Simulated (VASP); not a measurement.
# Al2Cl: structure and properties in VASP, part 4 of 5

Aim: relax Al2Cl, then compute properties on the relaxed cell. The cell is invented: other elements were put on sites of a known structure type. It may not be a known or stable phase.

VASP 6.6.1, plane waves and PAW; the level of theory is named at each step.

Still holding for the runs below: This run has no spin polarisation. Its electron count is odd, so without a moment it is a metal by construction.

So far. Step 5 (Band structure (revTPSS + D4)): Of the bands kept, 2 cross the Fermi level on this path. Step 6 (Total and projected DOS (revTPSS + D4)): The finer mesh and the other smearing move the Fermi level by -0.06 eV from the 6×6×6 run, one measure of the sampling error in the zero of the bands above.

### 7. Band structure (TB-mBJ)

This step: TB-mBJ; plane waves and PAW (Al, Cl); invented cell (VASP 6.6.1).

The mesh alone shows little of the dispersion and can miss band extrema, so KPOINTS_OPT adds a path through the symmetry points after the self-consistent cycle. TB-mBJ is a local potential fitted to gaps: it costs far less than a hybrid but gives no energy.

INCAR reads:

```
SYSTEM = Al2Cl
PREC = Accurate
ENCUT = 400
EDIFF = 1E-06
NELM = 150
ISMEAR = 0
SIGMA = 0.05
LREAL = .FALSE.
ALGO = Normal
METAGGA = MBJ
LASPH = .TRUE.
NBANDS = 19
LORBIT = 11
LWAVE = .FALSE.
LCHARG = .FALSE.
```

POSCAR reads:

```
Al2Cl
1.0
    0.0000000000      3.4802119082      3.4802119082
    3.4802119082      0.0000000000      3.4802119082
    3.4802119082      3.4802119082      0.0000000000
Al Cl
2 1
Direct
    0.2500000000      0.2500000000      0.2500000000
    0.7500000000      0.7500000000      0.7500000000
    0.0000000000      0.0000000000      0.0000000000
```

KPOINTS reads:

```
Automatic mesh
0
Gamma
6 6 6
0 0 0
```

KPOINTS_OPT reads:

```
Line mode
16
Line-mode
Reciprocal
  0.00000000   0.00000000   0.00000000 GAMMA
  0.50000000   0.00000000   0.50000000 X

  0.50000000   0.00000000   0.50000000 X
  0.50000000   0.25000000   0.75000000 W

  0.50000000   0.25000000   0.75000000 W
  0.37500000   0.37500000   0.75000000 K

  0.37500000   0.37500000   0.75000000 K
  0.00000000   0.00000000   0.00000000 GAMMA

  0.00000000   0.00000000   0.00000000 GAMMA
  0.50000000   0.50000000   0.50000000 L

  0.50000000   0.50000000   0.50000000 L
  0.62500000   0.25000000   0.62500000 U

  0.62500000   0.25000000   0.62500000 U
  0.50000000   0.25000000   0.75000000 W

  0.50000000   0.25000000   0.75000000 W
  0.50000000   0.50000000   0.50000000 L

  0.50000000   0.50000000   0.50000000 L
  0.37500000   0.37500000   0.75000000 K

  0.62500000   0.25000000   0.62500000 U
  0.50000000   0.00000000   0.50000000 X
```

PAW data sets: Al and Cl (PBE family, release 64).

The run is started by

```console
$ mpirun -np 1 vasp_std
```

The log of the run:

```text
[... set-up lines as in an earlier step ...]
 entering main loop
       N       E                     dE             d eps       ncg     rms          rms(c)
DAV:   1     0.121165542375E+03    0.12117E+03   -0.35739E+03   608   0.409E+02
DAV:   2     0.861159488356E+02   -0.35050E+02   -0.31232E+02   799   0.816E+01
DAV:   3     0.827004894025E+02   -0.34155E+01   -0.33903E+01   734   0.237E+01
DAV:   4     0.826706367222E+02   -0.29853E-01   -0.29847E-01   767   0.267E+00
DAV:   5     0.826701496215E+02   -0.48710E-03   -0.48709E-03   726   0.360E-01    0.114E+01
DAV:   6     0.843069715456E+02    0.16368E+01   -0.10960E+01   680   0.140E+01    0.113E+01
DAV:   7     0.844273118024E+02    0.12034E+00   -0.15108E+00   685   0.585E+00    0.848E+00
DAV:   8     0.850163510107E+02    0.58904E+00   -0.36914E-01   740   0.311E+00    0.309E+00
DAV:   9     0.851126559990E+02    0.96305E-01   -0.64113E-02   687   0.123E+00    0.300E+00
DAV:  10     0.852697777438E+02    0.15712E+00   -0.59432E-02   679   0.119E+00    0.164E+00
DAV:  11     0.851620865410E+02   -0.10769E+00   -0.14625E-02   695   0.575E-01    0.754E-01
DAV:  12     0.851839379010E+02    0.21851E-01   -0.34253E-03   685   0.278E-01    0.360E-01
DAV:  13     0.851667528495E+02   -0.17185E-01   -0.91239E-04   682   0.141E-01    0.908E-02
DAV:  14     0.851689674162E+02    0.22146E-02   -0.21159E-04   686   0.635E-02    0.978E-02
DAV:  15     0.851659650180E+02   -0.30024E-02   -0.53393E-05   723   0.427E-02    0.645E-02
DAV:  16     0.851637381198E+02   -0.22269E-02   -0.51405E-06   707   0.130E-02    0.451E-02
DAV:  17     0.851633719283E+02   -0.36619E-03   -0.42936E-06   747   0.105E-02    0.239E-02
DAV:  18     0.851625983245E+02   -0.77360E-03   -0.27751E-06   645   0.860E-03    0.103E-02
DAV:  19     0.851626257689E+02    0.27444E-04   -0.12745E-07   379   0.195E-03    0.723E-03
DAV:  20     0.851627837279E+02    0.15796E-03   -0.24728E-07   370   0.219E-03    0.317E-03
DAV:  21     0.851628197138E+02    0.35986E-04   -0.43055E-08   367   0.114E-03    0.196E-03
DAV:  22     0.851628560614E+02    0.36348E-04   -0.15210E-08   367   0.630E-04    0.169E-03
DAV:  23     0.851629055073E+02    0.49446E-04   -0.67630E-09   364   0.470E-04    0.904E-04
DAV:  24     0.851629502393E+02    0.44732E-04   -0.73809E-09   367   0.437E-04    0.483E-04
DAV:  25     0.851629632327E+02    0.12993E-04   -0.42180E-09   361   0.350E-04    0.353E-04
DAV:  26     0.851629788012E+02    0.15569E-04   -0.48330E-10   367   0.126E-04    0.183E-04
DAV:  27     0.851629742645E+02   -0.45368E-05   -0.20749E-10   358   0.832E-05    0.692E-05
DAV:  28     0.851629774569E+02    0.31924E-05   -0.63057E-11   358   0.427E-05    0.311E-05
DAV:  29     0.851629758727E+02   -0.15842E-05   -0.25098E-11   358   0.233E-05    0.578E-05
DAV:  30     0.851629785905E+02    0.27179E-05   -0.34826E-11   355   0.285E-05    0.380E-05
DAV:  31     0.851629792276E+02    0.63708E-06   -0.20531E-11   343   0.209E-05
   1 F= 0.85162979E+02 E0= 0.85163838E+02  d E =-.171826E-02
 Start KPOINTS_OPT (optional k-point list driver)
k-point batch [1-16\160]
       N       E                     dE             ncg
DAV:   1    -0.102915664432E+03   -0.32242E+04      608
DAV:   2    -0.569914928540E+03   -0.46700E+03      811
DAV:   3    -0.610860242146E+03   -0.40945E+02      674
DAV:   4    -0.611228786366E+03   -0.36854E+00      756
DAV:   5    -0.611237571416E+03   -0.87851E-02      709
DAV:   6    -0.611237898199E+03   -0.32678E-03      796
DAV:   7    -0.611237906724E+03   -0.85251E-05      669
DAV:   8    -0.611237907045E+03   -0.32041E-06      543
[...]
k-point batch [145-160\160]
       N       E                     dE             ncg
DAV:   1    -0.154019000148E+03   -0.53629E+04      608
DAV:   2    -0.579432962884E+03   -0.42541E+03      777
DAV:   3    -0.616670177126E+03   -0.37237E+02      753
DAV:   4    -0.617070976017E+03   -0.40080E+00      829
DAV:   5    -0.617080986078E+03   -0.10010E-01      747
DAV:   6    -0.617081389149E+03   -0.40307E-03      917
DAV:   7    -0.617081399664E+03   -0.10515E-04      696
DAV:   8    -0.617081400107E+03   -0.44317E-06      725
```

Run time: 43 s. Hardware: 1 MPI rank of Intel Xeon 6975P-C (Granite Rapids), shared host; peak memory 0.2 GiB.

From OUTCAR (step 7):

```text
   NELECT =      13.0000    total number of electrons

 E-fermi :   3.4788

 k-point     1 :       0.0000    0.0000    0.0000
  band No.  band energies     occupation
    ...
      2      -2.3478      2.00000
      3      -1.8677      2.00000
      4      -1.8677      2.00000
      5      -1.8676      2.00000
      6       2.5319      2.00000
      7       3.7249      0.00000
      8       3.7249      0.00000
      9       3.7249      0.00000
     10       7.6843      0.00000
     11       7.6844      0.00000
    ...

  Total       25.5540564     25.5540564     25.5540564      0.0000000      0.0000000     -0.0000000
  in kB      485.6499743    485.6499743    485.6499743      0.0000000      0.0000000     -0.0000000
  external PRESSURE =     485.6499743 kB  Pullay stress =       0.0000000 kB

 POSITION                                       TOTAL-FORCE (eV/Angst)
 -----------------------------------------------------------------------------------
      1.74011      1.74011      1.74011         0.000000      0.000000      0.000000
      5.22032      5.22032      5.22032        -0.000000     -0.000000     -0.000000
      0.00000      0.00000      0.00000         0.000000      0.000000     -0.000000
 -----------------------------------------------------------------------------------
    total drift:                                0.000000     -0.000000      0.000000

  FREE ENERGIE OF THE ION-ELECTRON SYSTEM (eV)
  ---------------------------------------------------
  free  energy   TOTEN  =        85.1629792276 eV

  energy  without entropy=       85.1646974847  energy(sigma->0) =       85.16383836

[... 8 parts as in an earlier step ...]

[... 9 further parts left out ...]
```

This functional is a potential without an energy, so its energies, forces and stress mean nothing and are not read.

This step gave:

| Property | Result |
| --- | --- |
| SCF cycles | 31 |
| irreducible k-points | 16 |
| Fermi energy | 3.479 eV |

Electronic bands along the path, in eV, zero at the Fermi level; # counts the bands kept:

```tsv
point	#3	#4	#5	#6	#7	#8	#9	#10
Γ	-5.35	-5.35	-0.95	0.25	0.25	0.25	4.21	4.21
X	-5.84	-3.33	-1.67	-1.52	1.52	1.52	4.54	4.81
W	-5.90	-2.21	-2.21	-0.46	-0.31	2.53	2.53	5.07
K	-5.74	-2.88	-1.82	-0.92	0.87	1.47	3.31	4.70
Γ	-5.35	-5.35	-0.95	0.25	0.25	0.25	4.21	4.21
L	-5.53	-4.32	-1.52	0.75	0.75	1.90	3.06	3.06
U	-5.74	-2.88	-1.82	-0.92	0.87	1.47	3.31	4.70
W	-5.90	-2.21	-2.21	-0.46	-0.31	2.53	2.53	5.07
L	-5.53	-4.32	-1.52	0.75	0.75	1.90	3.06	3.06
K	-5.74	-2.88	-1.82	-0.92	0.87	1.47	3.31	4.70
jump to U	-5.74	-2.88	-1.82	-0.92	0.87	1.47	3.31	4.70
X	-5.84	-3.33	-1.67	-1.52	1.52	1.52	4.54	4.81
```

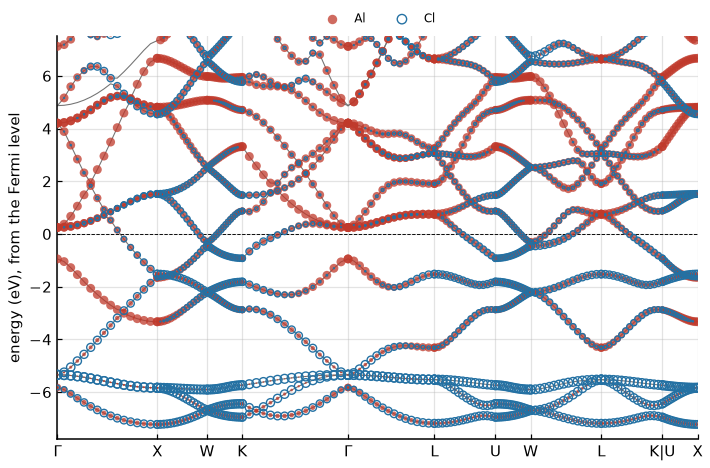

Electronic bands along the path; dots are coloured as in the legend, and their area grows with the weight.

There is no gap at this level.

### 8. Zone-centre phonons (revTPSS + D4)

This step: revTPSS with D4; plane waves and PAW (Al, Cl); invented cell (VASP 6.6.1).

Zone-centre modes test whether the atoms sit at a minimum within this cell. IBRION = 6 takes the force constants from differences of forces between displaced cells, so the forces must be tight.

INCAR reads:

```
SYSTEM = Al2Cl
PREC = Accurate
ENCUT = 400
EDIFF = 1E-08
NELM = 100
ISMEAR = 1
SIGMA = 0.2
LREAL = .FALSE.
ALGO = Normal
METAGGA = RTPSS
IVDW = 13
VDW_S6 = 1
VDW_S8 = 1.53089454
VDW_A1 = 0.44880597
VDW_A2 = 4.64042317
LASPH = .TRUE.
NBANDS = 12
LORBIT = 11
LWAVE = .FALSE.
LCHARG = .FALSE.
IBRION = 6
NFREE = 2
POTIM = 0.015
ISIF = 2
NSW = 1
```

POSCAR is that of step 7.

KPOINTS reads:

```
Automatic mesh
0
Gamma
10 10 10
0 0 0
```

The run is started by

```console
$ mpirun -np 1 vasp_std
```

The log of the run:

```text
[... set-up lines as in an earlier step ...]
 entering main loop
       N       E                     dE             d eps       ncg     rms          rms(c)
DAV:   1     0.333810846028E+02    0.33381E+02   -0.37937E+03  1128   0.684E+02
DAV:   2    -0.773587204920E+01   -0.41117E+02   -0.37263E+02  1720   0.147E+02
DAV:   3    -0.123105925509E+02   -0.45747E+01   -0.45128E+01  1468   0.464E+01
DAV:   4    -0.124136826969E+02   -0.10309E+00   -0.10300E+00  1368   0.958E+00
DAV:   5    -0.124168861978E+02   -0.32035E-02   -0.32031E-02  1584   0.149E+00    0.876E+00
DAV:   6    -0.116335458893E+02    0.78334E+00   -0.98349E+00  1160   0.347E+01    0.458E+00
DAV:   7    -0.116151522872E+02    0.18394E-01   -0.40675E-01  1400   0.394E+00    0.281E+00
DAV:   8    -0.116237553142E+02   -0.86030E-02   -0.42337E-02  1264   0.135E+00    0.107E+00
DAV:   9    -0.116179295398E+02    0.58258E-02   -0.16151E-02  1336   0.732E-01    0.733E-01
DAV:  10    -0.116187004050E+02   -0.77087E-03   -0.48133E-03  1216   0.459E-01    0.275E-01
DAV:  11    -0.116186495561E+02    0.50849E-04   -0.21229E-04  1276   0.124E-01    0.193E-01
DAV:  12    -0.116186613643E+02   -0.11808E-04   -0.35651E-05  1324   0.448E-02    0.248E-02
DAV:  13    -0.116186619360E+02   -0.57165E-06   -0.28612E-06  1336   0.123E-02    0.149E-02
DAV:  14    -0.116186614349E+02    0.50108E-06   -0.36675E-07  1296   0.398E-03    0.331E-03
DAV:  15    -0.116186613111E+02    0.12383E-06   -0.23770E-08  1284   0.136E-03    0.859E-04
DAV:  16    -0.116186613119E+02   -0.87653E-09   -0.35190E-09   716   0.394E-04
   1 F= -.12890948E+02 E0= -.12890966E+02  d E =0.527857E-04
 Found     2 degrees of freedom:
 Finite differences POTIM= 0.01500 DOF=   2
 bond charge predicted
       N       E                     dE             d eps       ncg     rms          rms(c)
DAV:   1    -0.116186744421E+02   -0.13131E-04   -0.22628E-02  4132   0.918E-01    0.392E-02
DAV:   2    -0.116187372690E+02   -0.62827E-04   -0.32474E-04  5240   0.134E-01    0.135E-02
DAV:   3    -0.116187389426E+02   -0.16736E-05   -0.75624E-06  4748   0.205E-02    0.816E-03
DAV:   4    -0.116187396581E+02   -0.71551E-06   -0.28959E-06  5044   0.146E-02    0.110E-03
DAV:   5    -0.116187396328E+02    0.25303E-07   -0.89685E-08  4736   0.221E-03    0.997E-04
DAV:   6    -0.116187396442E+02   -0.11411E-07   -0.22627E-08  4736   0.130E-03    0.177E-04
DAV:   7    -0.116187396421E+02    0.21482E-08   -0.18401E-09  2544   0.324E-04
   2 F= -.12890868E+02 E0= -.12890888E+02  d E =0.615507E-04
[...]
3 F= -.12890867E+02 E0= -.12890888E+02  d E =0.615447E-04
[...]
4 F= -.12891082E+02 E0= -.12891100E+02  d E =0.548480E-04
 Finite differences progress:
  Degree of freedom:   2/  2
  Displacement:        1/  2
  Total:               3/  4
 bond charge predicted
       N       E                     dE             d eps       ncg     rms          rms(c)
DAV:   1    -0.115996453890E+02    0.19224E-01   -0.13555E+00  2472   0.670E+00    0.423E-01
DAV:   2    -0.116188831373E+02   -0.19238E-01   -0.53274E-02  2632   0.162E+00    0.162E-01
DAV:   3    -0.116189120787E+02   -0.28941E-04   -0.83441E-04  2996   0.217E-01    0.820E-02
DAV:   4    -0.116188675646E+02    0.44514E-04   -0.66093E-04  2864   0.163E-01    0.406E-02
DAV:   5    -0.116188850944E+02   -0.17530E-04   -0.11754E-04  2652   0.721E-02    0.252E-02
DAV:   6    -0.116188734765E+02    0.11618E-04   -0.11889E-05  2832   0.223E-02    0.155E-02
DAV:   7    -0.116188688272E+02    0.46492E-05   -0.33337E-05  2908   0.332E-02    0.225E-03
DAV:   8    -0.116188694926E+02   -0.66541E-06   -0.35561E-06  2652   0.128E-02    0.365E-03
DAV:   9    -0.116188695021E+02   -0.94130E-08   -0.32118E-08  2936   0.150E-03
   5 F= -.12891082E+02 E0= -.12891100E+02  d E =0.548403E-04
 Finite differences progress:
  Degree of freedom:   2/  2
  Displacement:        2/  2
  Total:               4/  4
```

Wall time 4.5 min (1 MPI rank); peak memory 0.31 GiB.

[end of part 4 of 5]

[Lines on the potential files, build, host, timing and source positions are cut from VASP's logs without a mark.]

[Logs are printed without paths, hosts, clocks, repeated set-up lines and the standing remarks that a program may print on its own settings, such as how far it seeks lower states.]

[Hosts, paths, dates, database ids (printed as entryN), source tags and the programs' standing remarks are cut or masked in the printed files.]

[A measured line is paired with the nearest computed mode of its activity, which favours agreement.]

[In band tables of VASP the shares of atoms and orbitals are scaled to a sum of 1 inside the atoms' spheres.]
